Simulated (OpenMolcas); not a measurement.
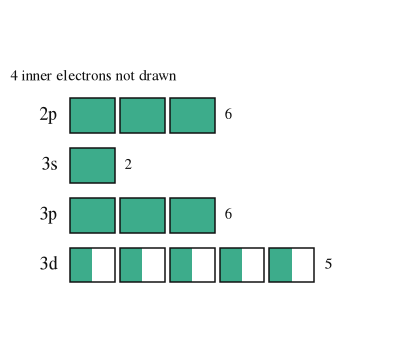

Figure 1. The outer shells of the leading configuration of the lowest level: a box for each of the 2l + 1 orbitals, shaded by the share of the shell that is filled, with the electron count at the right.

# Fe³⁺: multiconfigurational calculation (part 1 of 2)

Fe³⁺, among 4 point charges of −3 e at 1.68 Å, tetrahedron (Td), whose field is part of the energies. Computed at this level: state-averaged CASSCF, active space 5 electrons in the shell 3d, basis ANO-RCC-VTZP, DKH2 scalar Hamiltonian, spin-orbit coupling by RASSI with atomic mean-field integrals (OpenMolcas).

### Input file
```
&GATEWAY
Coord
1

Fe 0.0 0.0 0.0
Basis=ANO-RCC-VTZP
Group=NoSym
NoMove
AngMom=0.0 0.0 0.0
AMFI
XField
4 Angstrom 0
0.969948 0.969948 0.969948 -3.000000
0.969948 -0.969948 -0.969948 -3.000000
-0.969948 0.969948 -0.969948 -3.000000
-0.969948 -0.969948 0.969948 -3.000000
&SEWARD
&RASSCF
FileOrb=start.orb
Symmetry=1
Spin=6
nActEl=5 0 0
Inactive=9
Ras2=5
CIRoot=1 1 1
SDav=1
CIMx=300
Iter=120 100
PrWF=0.3
OrbListing=Nothing
MaxOrb=0
SupSym
1
15 10 11 12 13 14 27 28 29 30 31 32 33 34 35 36
>>> COPY $Project.JobIph JOB001
&RASSCF
FileOrb=start.orb
Symmetry=1
Spin=4
nActEl=5 0 0
Inactive=9
Ras2=5
CIRoot=24 24 1
SDav=24
CIMx=300
Iter=120 100
PrWF=0.3
OrbListing=Nothing
MaxOrb=0
SupSym
1
15 10 11 12 13 14 27 28 29 30 31 32 33 34 35 36
>>> COPY $Project.JobIph JOB002
&RASSCF
FileOrb=start.orb
Symmetry=1
Spin=2
nActEl=5 0 0
Inactive=9
Ras2=5
CIRoot=75 75 1
SDav=75
CIMx=300
Iter=120 100
PrWF=0.3
OrbListing=Nothing
MaxOrb=0
SupSym
1
15 10 11 12 13 14 27 28 29 30 31 32 33 34 35 36
>>> COPY $Project.JobIph JOB003
&RASSI
NrOfJobIphs=3 1 24 75
1
1 2 3 4 5 6 7 8 9 10 11 12 13 14 15 16 17 18 19 20 21 22 23 24
1 2 3 4 5 6 7 8 9 10 11 12 13 14 15 16 17 18 19 20 21 22 23 24 25 26 27
28 29 30 31 32 33 34 35 36 37 38 39 40 41 42 43 44 45 46 47 48 49 50 51
52 53 54 55 56 57 58 59 60 61 62 63 64 65 66 67 68 69 70 71 72 73 74 75
IphNames
JOB001
JOB002
JOB003
EJob
SpinOrbit
DIPRint=1.0
SOCoupling=1000.0
Subsets=2
Property=9
'ANGMOM' 1 'ANGMOM' 2 'ANGMOM' 3 'MLTPL  1' 1 'MLTPL  1' 2 'MLTPL  1' 3
'AMFI' 1 'AMFI' 2 'AMFI' 3
SOProperty=3
'ANGMOM' 1 'ANGMOM' 2 'ANGMOM' 3
```

The file start.orb holds starting orbitals from an earlier step. A driver script formed the levels outside the program, from RASSI's spin-orbit matrix and the active-space energies, averaged over the components of each term or state.

Hardware: 1 thread of Intel Xeon (Granite Rapids), 64 GiB of memory available, shared host.

Launched with:
```bash
OMP_NUM_THREADS=1 MOLCAS_MEM=1689 MOLCAS_PROJECT=a pymolcas a.inp > a.log  # once for each step of the input, in one work folder
```

### Output (extracts)
```
--- SEWARD ---
Basis set label: FE.ANO-RCC...6S5P3D2F1G.

      Electronic valence basis set:
      ------------------
      Associated Effective Charge  26.000000 au
      Associated Actual Charge     26.000000 au
      Nuclear Model: Point charge

      Shell  nPrim  nBasis  Cartesian Spherical Contaminant
         s      21       6        X
         p      15       5        X
         d      10       3                 X
         f       6       2                 X
         g       4       1                 X
                  Relativistic Douglas-Kroll-Hess integrals:
                    - DKH order of Hamiltonian: 2
                    - DKH order of Properties : 0
                  Atomic mean-field integrals
--- RASSCF ---
Wave function specifications:
      -----------------------------

      Number of closed shell electrons          18
      Number of electrons in active shells       5
      Max number of holes in RAS1 space          0
      Max nr of electrons in RAS3 space          0
      Number of inactive orbitals                9
      Number of active orbitals                  5
      Number of secondary orbitals              45
      Spin quantum number                      2.5
      State symmetry                             1
Orbital specifications:
      -----------------------

      Symmetry species                           1
                                                 a
      Frozen orbitals                            0
      Inactive orbitals                          9
      Active orbitals                            5
      RAS1 orbitals                              0
      RAS2 orbitals                              5
      RAS3 orbitals                              0
      Secondary orbitals                        45
      Deleted orbitals                           0
      Number of basis functions                 59
      Number of CSFs                             1
      Number of root(s) required                 1
      Iter CI   SX   CI       RASSCF       Energy    max ROT     max BLB   max BLB  Level Ln srch  Step   QN
          iter iter root      energy       change     param      element    value   shift minimum  type update
 Nr of preliminary CI iterations:   1
      Total energies have been shifted. Add                -1000.00 au
        1   1   12    1  -280.56985125    0.00E+00  -2.02E-01*   8  22 1 -3.83E-01*  0.00   0.00    SX    NO
        2   1   15    1  -280.79270068   -2.23E-01* -1.35E-01*   9  23 1  2.77E-01*  0.00   0.00    SX    NO
        3   1   13    1  -280.80309279   -1.04E-02* -1.93E-01*   9  23 1 -1.47E-01*  0.00   0.00    SX    NO
        4   1   14    1  -280.81858526   -1.55E-02* -3.63E-01*   9  23 1  1.07E-01*  0.00   0.00    SX    NO
        5   1   12    1  -280.68845582    1.30E-01* -1.12E-01*  12  29 1  1.81E-01*  0.00   0.26    LS   YES
        6   1   13    1  -280.78545184   -9.70E-02* -1.54E-01*  12  29 1  9.37E-02*  0.00   2.38    QN   YES
        7   1   13    1  -280.83531267   -4.99E-02*  5.33E-02    8  22 1 -2.29E-02*  0.00   1.12    QN   YES
        8   1   12    1  -280.83503078    2.82E-04*  6.63E-02   12  34 1 -1.30E-02*  0.00   0.46    SX   YES
        9   1   13    1  -280.83430037    7.30E-04*  6.62E-02   12  29 1  1.56E-02*  0.00   0.45    SX   YES
       10   1   12    1  -280.83504046   -7.40E-04*  8.61E-02   12  34 1 -1.21E-02*  0.00   0.55    SX   YES
        ...
      116   1   15    1  -280.83638957   -2.46E-04* -5.19E-03   10  34 1  2.26E-03*  0.00   0.81    QN   YES
      117   1   15    1  -280.83641118   -2.16E-05* -2.87E-04   10  29 1 -1.12E-04*  0.00   0.96    QN   YES
      118   1   15    1  -280.83641124   -6.34E-08* -4.36E-05    8  22 1  2.75E-05   0.00   0.90    QN   YES
      119   1   11    1  -280.83641124   -1.26E-09  -2.37E-05   10  32 1  1.31E-05   0.00   0.64    QN   YES
      Convergence after119 iterations
      120   1   11    1  -280.83641124   -7.49E-10  -2.37E-05    9  23 1 -5.10E-06   0.00   0.64    QN   YES
      Natural orbitals and occupation numbers for root  1
      sym 1:   1.000000   1.000000   1.000000   1.000000   1.000000
::    RASSCF root number  1 Total energy:  -1280.83641124
--- RASSCF ---
Wave function specifications:
      -----------------------------

      Number of closed shell electrons          18
      Number of electrons in active shells       5
      Max number of holes in RAS1 space          0
      Max nr of electrons in RAS3 space          0
      Number of inactive orbitals                9
      Number of active orbitals                  5
      Number of secondary orbitals              45
      Spin quantum number                      1.5
      State symmetry                             1
Orbital specifications:
      -----------------------

      Symmetry species                           1
                                                 a
      Frozen orbitals                            0
      Inactive orbitals                          9
      Active orbitals                            5
      RAS1 orbitals                              0
      RAS2 orbitals                              5
      RAS3 orbitals                              0
      Secondary orbitals                        45
      Deleted orbitals                           0
      Number of basis functions                 59
      Number of CSFs                            24
      Number of root(s) required                24
      Iter CI   SX   CI       RASSCF       Energy    max ROT     max BLB   max BLB  Level Ln srch  Step   QN
          iter iter root      energy       change     param      element    value   shift minimum  type update
 Nr of preliminary CI iterations:   1
      Total energies have been shifted. Add                -1000.00 au
        1   1    9    0  -280.62032433    0.00E+00   6.54E-02   14  31 1 -2.18E-02*  0.00   0.00    SX    NO
        2   1   13    0  -280.61871760    1.61E-03* -1.14E-01*   8  23 1 -2.98E-02*  0.00   0.00    SX    NO
        3   1   13    0  -280.61529487    3.42E-03* -2.23E-01*  14  31 1 -2.83E-02*  0.00   0.00    SX    NO
        4   1   13    0  -280.58562443    2.97E-02* -2.38E-01*  14  31 1  7.95E-02*  0.00   0.00    SX    NO
        5   1   15    0  -280.60895368   -2.33E-02*  1.15E-01*   8  23 1  7.56E-02*  0.00   0.61    QN   YES
        6   1   14    0  -280.62025048   -1.13E-02* -2.12E-02    8  23 1  2.43E-02*  0.00   0.83    QN   YES
        7   1   13    0  -280.62140261   -1.15E-03* -6.09E-03    8  23 1 -1.51E-02*  0.00   0.85    QN   YES
        8   1   12    0  -280.62170791   -3.05E-04* -6.36E-03   12  29 1  3.36E-03*  0.00   1.29    QN   YES
        9   1   11    0  -280.62175637   -4.85E-05* -5.14E-04   14  36 1  1.04E-03*  0.00   0.94    QN   YES
       10   1   11    0  -280.62175825   -1.88E-06*  2.90E-04   12  34 1  2.66E-04*  0.00   1.05    QN   YES
       11   1   13    0  -280.62175844   -1.87E-07* -8.73E-05    8  23 1 -9.66E-05   0.00   0.72    QN   YES
       12   1    9    0  -280.62175848   -3.53E-08*  8.84E-05   10  34 1  1.05E-05   0.00   0.98    QN   YES
       13   1    9    0  -280.62175847    1.91E-09  -4.24E-05   10  34 1 -2.26E-05   0.00   0.31    QN   YES
      Convergence after 13 iterations
       14   1    9    0  -280.62175848   -2.20E-09  -4.24E-05   10  34 1 -6.77E-06   0.00   0.31    QN   YES
      Natural orbitals and occupation numbers for root  1
      sym 1:   0.202088   0.999070   1.000973   0.999954   1.797915
      Natural orbitals and occupation numbers for root  2
      sym 1:   0.980545   0.800462   1.617895   0.401566   1.199532
      Natural orbitals and occupation numbers for root  3
      sym 1:   0.980533   0.401545   1.617923   0.800501   1.199498
::    RASSCF root number  1 Total energy:  -1280.67882287
::    RASSCF root number  2 Total energy:  -1280.67882284
::    RASSCF root number  3 Total energy:  -1280.67882279
::    RASSCF root number  4 Total energy:  -1280.66835810
::    RASSCF root number  5 Total energy:  -1280.66835794
::    RASSCF root number  6 Total energy:  -1280.66835786
::    RASSCF root number  7 Total energy:  -1280.66777693
::    RASSCF root number  8 Total energy:  -1280.66718001
::    RASSCF root number  9 Total energy:  -1280.66718001
::    RASSCF root number 10 Total energy:  -1280.62984670
::    RASSCF root number 11 Total energy:  -1280.62984663
::    RASSCF root number 12 Total energy:  -1280.62984653
::    RASSCF root number 13 Total energy:  -1280.62861532
::    RASSCF root number 14 Total energy:  -1280.62861510
::    RASSCF root number 15 Total energy:  -1280.62861499
::    RASSCF root number 16 Total energy:  -1280.62670145
::    RASSCF root number 17 Total energy:  -1280.62670145
::    RASSCF root number 18 Total energy:  -1280.55788263
::    RASSCF root number 19 Total energy:  -1280.54938139
::    RASSCF root number 20 Total energy:  -1280.54938110
::    RASSCF root number 21 Total energy:  -1280.54938077
::    RASSCF root number 22 Total energy:  -1280.54790337
::    RASSCF root number 23 Total energy:  -1280.54790335
::    RASSCF root number 24 Total energy:  -1280.54790329
--- RASSCF ---
Wave function specifications:
      -----------------------------

      Number of closed shell electrons          18
      Number of electrons in active shells       5
      Max number of holes in RAS1 space          0
      Max nr of electrons in RAS3 space          0
      Number of inactive orbitals                9
      Number of active orbitals                  5
      Number of secondary orbitals              45
      Spin quantum number                      0.5
      State symmetry                             1
Orbital specifications:
      -----------------------

      Symmetry species                           1
                                                 a
      Frozen orbitals                            0
      Inactive orbitals                          9
      Active orbitals                            5
      RAS1 orbitals                              0
      RAS2 orbitals                              5
      RAS3 orbitals                              0
      Secondary orbitals                        45
      Deleted orbitals                           0
      Number of basis functions                 59
      Number of CSFs                            75
      Number of root(s) required                75
      Iter CI   SX   CI       RASSCF       Energy    max ROT     max BLB   max BLB  Level Ln srch  Step   QN
          iter iter root      energy       change     param      element    value   shift minimum  type update
 Nr of preliminary CI iterations:   1
      Total energies have been shifted. Add                -1000.00 au
        1   1   12    0  -280.49384924    0.00E+00  -3.81E-02   14  31 1 -1.29E-02*  0.00   0.00    SX    NO
        2   1   16    0  -280.49349857    3.51E-04* -5.98E-02    8  23 1 -1.80E-02*  0.00   0.00    SX    NO
        3   1   17    0  -280.49265197    8.47E-04*  1.05E-01*   8  23 1  1.65E-02*  0.00   0.00    SX    NO
        4   1   16    0  -280.48746823    5.18E-03*  1.39E-01*  14  31 1  3.26E-02*  0.00   0.00    SX    NO
        5   1   17    0  -280.48743423    3.40E-05*  9.12E-02    8  23 1  3.59E-02*  0.00   0.48    SX   YES
        6   1   15    0  -280.49386829   -6.43E-03*  1.27E-02   14  31 1  6.48E-03*  0.00   0.80    QN   YES
        7   1   15    0  -280.49431660   -4.48E-04* -9.30E-03   14  31 1  5.01E-03*  0.00   1.38    QN   YES
        8   1   12    0  -280.49440210   -8.55E-05*  1.25E-03    8  23 1  1.94E-03*  0.00   0.84    QN   YES
        9   1   10    0  -280.49440636   -4.25E-06* -1.12E-04    8  23 1 -1.09E-04*  0.00   0.94    QN   YES
       10   1    9    0  -280.49440638   -2.58E-08*  3.55E-05   13  30 1  1.72E-05   0.00   0.80    QN   YES
       11   1    9    0  -280.49440639   -3.00E-09  -1.30E-05    8  23 1  6.89E-06   0.00   0.87    QN   YES
      Convergence after 11 iterations
       12   1    9    0  -280.49440639   -7.30E-11  -1.30E-05   11  34 1  2.25E-06   0.00   0.87    QN   YES
      Natural orbitals and occupation numbers for root  1
      sym 1:   0.316796   0.974014   1.719848   0.293540   1.695802
      Natural orbitals and occupation numbers for root  2
      sym 1:   0.902544   0.365121   1.611361   0.365002   1.755971
      Natural orbitals and occupation numbers for root  3
      sym 1:   0.316681   0.293498   1.719870   0.974117   1.695833
::    RASSCF root number  1 Total energy:  -1280.61178857
::    RASSCF root number  2 Total energy:  -1280.61178853
::    RASSCF root number  3 Total energy:  -1280.61178846
::    RASSCF root number  4 Total energy:  -1280.60371140
::    RASSCF root number  5 Total energy:  -1280.60371137
::    RASSCF root number  6 Total energy:  -1280.60371135
::    RASSCF root number  7 Total energy:  -1280.60323029
::    RASSCF root number  8 Total energy:  -1280.59915874
::    RASSCF root number  9 Total energy:  -1280.59915874
::    RASSCF root number 10 Total energy:  -1280.59915873
::    RASSCF root number 11 Total energy:  -1280.59644113
::    RASSCF root number 12 Total energy:  -1280.59644112
::    RASSCF root number 13 Total energy:  -1280.59635040
::    RASSCF root number 14 Total energy:  -1280.57723499
::    RASSCF root number 15 Total energy:  -1280.57723499
::    RASSCF root number 16 Total energy:  -1280.57723497
::    RASSCF root number 17 Total energy:  -1280.56774380
::    RASSCF root number 18 Total energy:  -1280.56774379
::    RASSCF root number 19 Total energy:  -1280.56059733
::    RASSCF root number 20 Total energy:  -1280.56059727
::    RASSCF root number 21 Total energy:  -1280.56059725
::    RASSCF root number 22 Total energy:  -1280.55182987
::    RASSCF root number 23 Total energy:  -1280.55182986
::    RASSCF root number 24 Total energy:  -1280.55182986
::    RASSCF root number 25 Total energy:  -1280.55007932
::    RASSCF root number 26 Total energy:  -1280.54301817
::    RASSCF root number 27 Total energy:  -1280.54301811
::    RASSCF root number 28 Total energy:  -1280.54301805
::    RASSCF root number 29 Total energy:  -1280.53997877
::    RASSCF root number 30 Total energy:  -1280.53997876
```

(Continued in part 2.) Outcome of the run: converged.

Cost: the OpenMolcas run behind this took 25 s of wall time on one thread of Intel Xeon 6975P-C (Granite Rapids). The machine was shared with other jobs, which can slow a run.
